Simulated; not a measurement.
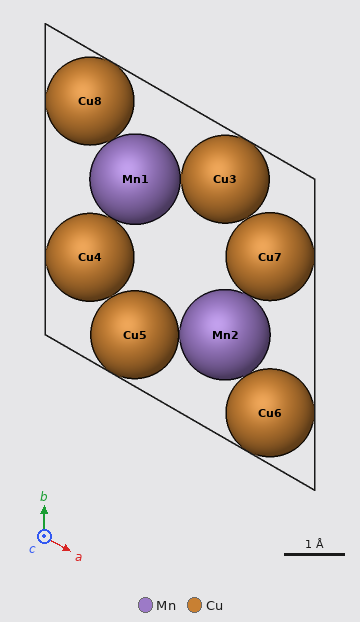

Figure 1. The input geometry (spheres-only view of the cell of the calculation, along the c axis; atoms are numbered from 1 in the order of the input).

# Run report: MnCu3, single-point calculation (part 1 of 2)

- system: MnCu3 (8 atoms in the cell)
- method: DFT r2SCAN, scalar-relativistic, plane waves, PAW, spin-polarised

The structure derives from a Materials Project entry. Figures and captions count atoms from 1; the log counts them from 0 in places.

### The input
```yaml
crystal:
  lattice:
    - [5.1959501313, 0.0, 0.0]
    - [-2.5979750656, 4.4998248105, 0.0]
    - [0.0, 0.0, 4.23996]
  atoms:
    - { symbol: Mn, position: [0.33333333, 0.66666667, 0.75], spin: 4.0 }
    - { symbol: Mn, position: [0.66666667, 0.33333333, 0.25], spin: 4.0 }
    - { symbol: Cu, position: [0.668147, 0.8340735, 0.25] }
    - { symbol: Cu, position: [0.1659265, 0.331853, 0.25] }
    - { symbol: Cu, position: [0.331853, 0.1659265, 0.75] }
    - { symbol: Cu, position: [0.8340735, 0.1659265, 0.75] }
    - { symbol: Cu, position: [0.8340735, 0.668147, 0.75] }
    - { symbol: Cu, position: [0.1659265, 0.8340735, 0.25] }
magnetization:
  spin_polarized: true
basis:
  ecutwfc: 500
  fft_grid_basis: typed
kpoints:
  mp_grid: { grid: [9, 9, 8] }
hamiltonian:
  xc: r2scan
  pseudopotentials: { kind: paw }
scf:
  occupations: { method: gaussian, width: 0.05 }
output:
  forces: true
  stress: true
  eigenvalues: true
  bader: true
  write_density: true
  volumetric_format: npy
  populations: true
  elf: true
```

Command:
```bash
dft run input.yaml --threads 2 --pin off --max-ram 4096MiB --backend cpu --events-out ev --progress --plain --runs-dir out
```

### Log
```
Engine: dft, aarch64-unknown-linux-gnu
Pseudopotentials: kind: paw
Pseudopotential: Mn, paw, valence charge 15, recommended cutoff 500 eV (meta_gga), Mn.paw
Pseudopotential: Cu, paw, valence charge 19, recommended cutoff 500 eV (meta_gga), Cu.paw
Functional definition: r2SCAN
  parameter k0 = 0.174
  parameter k1 = 0.065
  parameter a1 = 4.9479
  exchange = r2scan_x(k0 = k0, k1 = k1, a1 = a1)
  correlation = r2scan_c
Crystal: 8 atoms, lattice volume = 99.134 Å³
Basis set: ecut = 500 eV, 2547 PW (Γ), exchange–correlation on 160×160×128 points (64 copies of the dense FFT grid, shifted against one another)
Bands: 92, of which v1, the nominal top of the filled ones, is band 72 counted from 1 (71 counted from 0)
Symmetry: 24 space group operations
Space group: P63/mmc (ITA 194), of the structure as read, at distance tolerance 4.6e-5 Å
Magnetic group: BNS 194.263 (UNI 1493), of the structure as read, at distance tolerance 4.6e-5 Å
k-points: 60 of 648
Non-local potential: Mn, projectors of the file, l = 0: 3, l = 1: 2, l = 2: 3, l = 3: 1
Non-local potential: Cu, projectors of the file, l = 0: 3, l = 1: 2, l = 2: 3, l = 3: 1
PAW form: soft (Blöchl's): semilocal exchange-correlation on the pseudo side does not see the compensation charge
PAW frozen core: Mn, regenerated for the run's functional (the file was generated under x = pbe(κ = 0.804, μ = 0.2195149727645171), c = pbe(β = 0.06672455060314922))
PAW frozen core: Cu, regenerated for the run's functional (the file was generated under x = pbe(κ = 0.804, μ = 0.2195149727645171), c = pbe(β = 0.06672455060314922))
PAW one-centre angular grid: Mn, 590 points (default); XC on 160 Gauss nodes
PAW one-centre angular grid: Cu, 590 points (default); XC on 160 Gauss nodes
Initial density: superposition of atomic densities (chi_scale 0.1, normalization cell)
Starting moments: Σ|m| = 8 μB on 2 of 8 sites
Initial wavefunctions: pseudopotential atomic-orbital guess
Functional: x = r2scan, c = r2scan; τ floored in thin density (d = 2e-4 eV/Å³)
SCF iter   1: F=—  HF=-47599.254660 eV  |F-HF|=—  |Δ(HF+E_count)|=         —  Δρ=1.43e-1 (↑9.73e-2 ↓1.43e-1)  dr2=3.98e1  dr2_τ=3.89e-2  dr2_m=6.29e-1  M=8.575 μB ∫|m|=9.024 μB  β_m=1.00  ethr=3.10e-3  ⟨swp⟩=4.1  Hψ=32570  notcnv=0  defer=131
Mixer restart at iter 1: flushing history
preconditioner: auto → Kerker (q_TF=auto, 2.903 Å⁻¹)  [metal: Δε(μ)=0.003 eV  Ē_g=9.049 eV  σ=0.050 eV  W_gap=0.03  n_scr=44 (ndim 8)  ℏωp=33.4 eV  f_vac=0.000  D(μ)=5.79/eV (n_scr^D=58)]
spin=Collinear: Kerker preconditioning applied to the charge; magnetization (m = ρ↑ − ρ↓) channel mixes plain (no charge-response kernel on spin).
SCF iter   2: F=—  HF=-47595.267168 eV  |F-HF|=—  |Δ(HF+E_count)|=    3.99e0  Δρ=2.04e-2 (↑2.04e-2 ↓1.50e-2)  dr2=1.13e0  dr2_τ=6.88e-2  dr2_m=5.67e-2  M=8.256 μB ∫|m|=9.034 μB  β_m=1.00  ethr=3.10e-3  ⟨swp⟩=2.9  Hψ=22434  notcnv=0  defer=1305  κ⁻¹=1.0e0(r=1)
SCF iter   3: F=—  HF=-47595.675394 eV  |F-HF|=—  |Δ(HF+E_count)|=   4.08e-1  Δρ=3.05e-2 (↑2.35e-2 ↓3.05e-2)  dr2=2.92e0  dr2_τ=2.10e-3  dr2_m=1.42e-2  M=8.313 μB ∫|m|=9.206 μB  β_m=1.00  ethr=7.84e-4  ⟨swp⟩=2.0  Hψ=17865  notcnv=0  defer=1340  κ⁻¹=3.6e-3(r=2)
SCF iter   4: F=—  HF=-47595.293560 eV  |F-HF|=—  |Δ(HF+E_count)|=   3.82e-1  Δρ=8.19e-3 (↑7.86e-3 ↓8.19e-3)  dr2=3.29e-1  dr2_τ=6.18e-4  dr2_m=8.16e-4  M=8.332 μB ∫|m|=9.338 μB  β_m=1.00  ethr=7.84e-4  ⟨swp⟩=2.2  Hψ=15945  notcnv=0  defer=1340  κ⁻¹=7.4e-4(r=3)
SCF iter   5: F=—  HF=-47595.298590 eV  |F-HF|=—  |Δ(HF+E_count)|=   5.03e-3  Δρ=1.34e-2 (↑1.03e-2 ↓1.34e-2)  dr2=2.31e-1  dr2_τ=5.04e-4  dr2_m=2.61e-3  M=8.389 μB ∫|m|=9.357 μB  β_m=1.00  ethr=2.29e-4  ⟨swp⟩=2.0  Hψ=18314  notcnv=0  defer=1341  κ⁻¹=5.0e-4(r=4)
SCF iter   6: F=—  HF=-47595.481654 eV  |F-HF|=—  |Δ(HF+E_count)|=         —  Δρ=1.16e-2 (↑9.31e-3 ↓1.16e-2)  dr2=2.64e-1  dr2_τ=6.80e-4  dr2_m=2.34e-3  M=8.486 μB ∫|m|=9.351 μB  β_m=1.00  ethr=1.61e-4  ⟨swp⟩=2.0  Hψ=16602  notcnv=0  defer=1341
Mixer restart at iter 6: flushing history
SCF iter   7: F=—  HF=-47595.491002 eV  |F-HF|=—  |Δ(HF+E_count)|=   9.35e-3  Δρ=5.88e-3 (↑5.88e-3 ↓5.86e-3)  dr2=9.49e-2  dr2_τ=6.61e-4  dr2_m=1.72e-4  M=8.501 μB ∫|m|=9.376 μB  β_m=1.00  ethr=1.61e-4  ⟨swp⟩=2.0  Hψ=12067  notcnv=0  defer=1341  κ⁻¹=1.0e0(r=1)
SCF iter   8: F=—  HF=-47595.492015 eV  |F-HF|=—  |Δ(HF+E_count)|=   1.01e-3  Δρ=3.27e-3 (↑2.50e-3 ↓3.27e-3)  dr2=2.98e-2  dr2_τ=3.65e-5  dr2_m=1.55e-4  M=8.511 μB ∫|m|=9.387 μB  β_m=1.00  ethr=6.59e-5  ⟨swp⟩=2.0  Hψ=12520  notcnv=0  defer=1341  κ⁻¹=3.4e-2(r=2)
SCF iter   9: F=—  HF=-47595.478869 eV  |F-HF|=—  |Δ(HF+E_count)|=   1.31e-2  Δρ=1.33e-3 (↑1.27e-3 ↓1.33e-3)  dr2=2.55e-3  dr2_τ=2.49e-5  dr2_m=3.24e-5  M=8.518 μB ∫|m|=9.391 μB  β_m=1.00  ethr=2.07e-5  ⟨swp⟩=2.1  Hψ=16312  notcnv=0  defer=1341  κ⁻¹=3.7e-3(r=3)
SCF iter  10: F=—  HF=-47595.487458 eV  |F-HF|=—  |Δ(HF+E_count)|=   8.59e-3  Δρ=1.05e-3 (↑7.59e-4 ↓1.05e-3)  dr2=1.50e-3  dr2_τ=3.71e-6  dr2_m=3.13e-5  M=8.511 μB ∫|m|=9.382 μB  β_m=1.00  ethr=1.77e-6  ⟨swp⟩=2.0  Hψ=21372  notcnv=0  defer=1330  κ⁻¹=3.7e-4(r=4)
SCF iter  11: F=—  HF=-47595.487941 eV  |F-HF|=—  |Δ(HF+E_count)|=   4.83e-4  Δρ=1.07e-4 (↑1.00e-4 ↓1.07e-4)  dr2=3.57e-5  dr2_τ=3.00e-7  dr2_m=1.74e-6  M=8.509 μB ∫|m|=9.387 μB  β_m=1.00  ethr=1.04e-6  ⟨swp⟩=2.2  Hψ=16323  notcnv=0  defer=1330  κ⁻¹=1.4e-4(r=5)
SCF iter  12: F=—  HF=-47595.487961 eV  |F-HF|=—  |Δ(HF+E_count)|=   1.98e-5  Δρ=7.97e-5 (↑7.97e-5 ↓7.65e-5)  dr2=2.17e-5  dr2_τ=1.47e-7  dr2_m=3.43e-8  M=8.509 μB ∫|m|=9.387 μB  β_m=1.00  ethr=2.48e-8  ⟨swp⟩=2.0  Hψ=18975  notcnv=0  defer=1330  κ⁻¹=1.2e-5(r=6)
SCF iter  13: F=—  HF=-47595.487980 eV  |F-HF|=—  |Δ(HF+E_count)|=   1.90e-5  Δρ=4.07e-5 (↑3.37e-5 ↓4.07e-5)  dr2=4.34e-6  dr2_τ=2.55e-8  dr2_m=1.20e-7  M=8.509 μB ∫|m|=9.387 μB  β_m=1.00  ethr=1.51e-8  ⟨swp⟩=2.0  Hψ=17416  notcnv=0  defer=1330  κ⁻¹=4.4e-6(r=7)
SCF iter  14: F=—  HF=-47595.487981 eV  |F-HF|=—  |Δ(HF+E_count)|=   1.08e-6  Δρ=1.87e-5 (↑1.87e-5 ↓1.57e-5)  dr2=7.03e-7  dr2_τ=6.65e-9  dr2_m=2.25e-8  M=8.510 μB ∫|m|=9.387 μB  β_m=1.00  ethr=3.02e-9  ⟨swp⟩=2.0  Hψ=16278  notcnv=0  defer=1330  κ⁻¹=6.5e-7(r=8)
SCF iter  15: F=—  HF=-47595.487982 eV  |F-HF|=—  |Δ(HF+E_count)|=   3.68e-7  Δρ=1.26e-5 (↑1.26e-5 ↓1.10e-5)  dr2=3.35e-7  dr2_τ=2.90e-9  dr2_m=9.12e-9  M=8.510 μB ∫|m|=9.387 μB  β_m=1.00  ethr=4.88e-10  ⟨swp⟩=2.0  Hψ=18270  notcnv=0  defer=1330  κ⁻¹=7.3e-7(r=8)
SCF iter  16: F=—  HF=-47595.487982 eV  |F-HF|=—  |Δ(HF+E_count)|=   5.06e-7  Δρ=3.85e-6 (↑3.75e-6 ↓3.85e-6)  dr2=4.38e-8  dr2_τ=1.55e-10  dr2_m=1.15e-9  M=8.510 μB ∫|m|=9.387 μB  β_m=1.00  ethr=2.33e-10  ⟨swp⟩=2.0  Hψ=18980  notcnv=0  defer=1330  κ⁻¹=7.8e-8(r=8)
SCF iter  17: F=—  HF=-47595.487982 eV  |F-HF|=—  |Δ(HF+E_count)|=   3.57e-8  Δρ=2.53e-6 (↑2.31e-6 ↓2.53e-6)  dr2=1.70e-8  dr2_τ=7.09e-11  dr2_m=2.53e-10  M=8.510 μB ∫|m|=9.387 μB  β_m=1.00  ethr=3.04e-11  ⟨swp⟩=2.4  Hψ=17897  notcnv=0  defer=1330  κ⁻¹=2.4e-7(r=8)
SCF iter  18: F=-47595.487982 eV  HF=-47595.487982 eV  |F-HF|=1.33e-8  |Δ(HF+E_count)|=   8.22e-8  Δρ=3.44e-6 (↑2.68e-6 ↓3.44e-6)  dr2=3.91e-8  dr2_τ=5.03e-11  dr2_m=3.48e-10  M=8.510 μB ∫|m|=9.387 μB  ethr=1.18e-11  ⟨swp⟩=7.4  Hψ=48596  notcnv=0
SCF 1 converged in 18 iterations: F = -47595.487982 eV  dr2 = 3.91e-8
  greatest PAW one-centre occupation: 1.003 electrons in one spin orbital (limit 2), on the Mn atom at site 1 (counted from 0), in its partial waves of l = 1
```

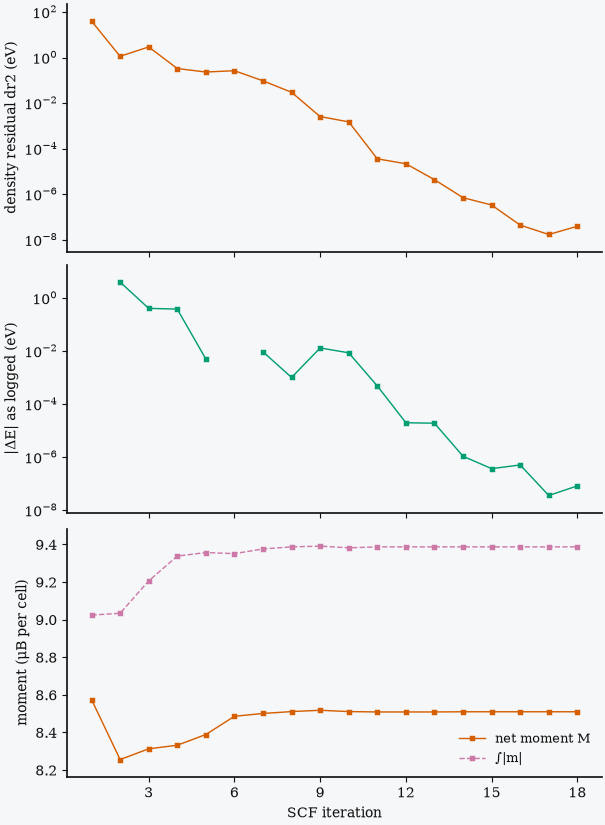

Figure 2. Convergence of the self-consistent field: density residual dr2, size of the energy change and magnetic moment against the SCF iteration. The residual falls unevenly and jumps up by a factor of two or more 2 times on the way down. The net moment goes from 8.6 to 8.5 μB per cell.

```
this state was not tested for a lower state beside it, because the mixer in use, unlike msr1, does not test its closes by its own steps (another_mixer; see scf.mixing.algorithm and scf.lower_state_search)
SCF converged after 18 iterations
Magnetization: 8.5100 μB (76.2550 up, 67.7450 down)
Absolute magnetization: 9.4035 μB (∫|ρ↑−ρ↓|, with the PAW one-centre terms)
Spin contamination: 0.5675 ħ² per cell (⟨S²⟩ above its minimum at these occupations)
Per-site moments (μB) at R_I (Å): [(3.9429942840083423, 1.0716682372223199), (3.942994284008343, 1.0716682372223196), (0.08456921670779517, 1.06690545158283), (0.08456921670779675, 1.06690545158283), (0.0845692167077945, 1.06690545158283), (0.08456921670779446, 1.06690545158283), (0.08456921670779698, 1.06690545158283), (0.08456921670779448, 1.06690545158283)]
Free energy (F): -47595.487982 eV
Harris-Foulkes:  -47595.487982 eV  (|F-HF|=1.33e-8)
Internal energy: -47595.482716 eV  (E = F + TS)
E sigma→0 (E₀):  -47595.485349 eV
Entropy (-TS):   -0.005267 eV (-0.658 meV/atom)
Fermi energy:    16.424537 eV
```

Cost: the run behind this (8 atoms in its input) needed 5.9 min of wall time on 2 threads of Arm Neoverse N1, with a peak memory of 1.3 GiB. The host was shared, and the program was a development build.
